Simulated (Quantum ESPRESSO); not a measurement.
# Counting the atoms in a cell of RuB₂

RuB₂, orthorhombic, space group Pmmn (No. 59), with a = 2.855 Å, b = 4.627 Å and c = 4.025 Å. Cell and atoms were relaxed with PBEsol in Quantum ESPRESSO.

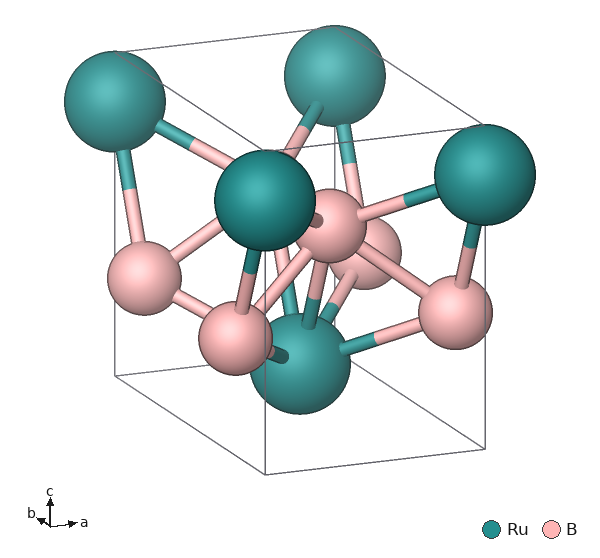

An atom on a face belongs half to this cell, one on an edge a quarter and one at a corner an eighth, since the neighbouring cells share it. That gives:

```
element       place  drawn  share of each  atoms
     Ru  on an edge      4            1/4      1
     Ru      inside      1              1      1
      B   on a face      4            1/2      2
      B      inside      2              1      2
```

So the cell holds 2 Ru and 4 B, which is two formula units of RuB₂.

Its volume is 53.16 Å³ and the atoms in it weigh 245.38 u, so the density is 245.38 × 1.6605 / 53.16 = 7.66 g/cm³.

The run (Quantum ESPRESSO's pw.x, cell relaxation, PBEsol, B2Ru, 6 atoms, k-mesh 12×8×10, cutoff 1142.9 eV) took 9.2 min on 4 MPI ranks of Arm Neoverse V2, shared host.

[This study's Quantum ESPRESSO runs used version 7.5.]
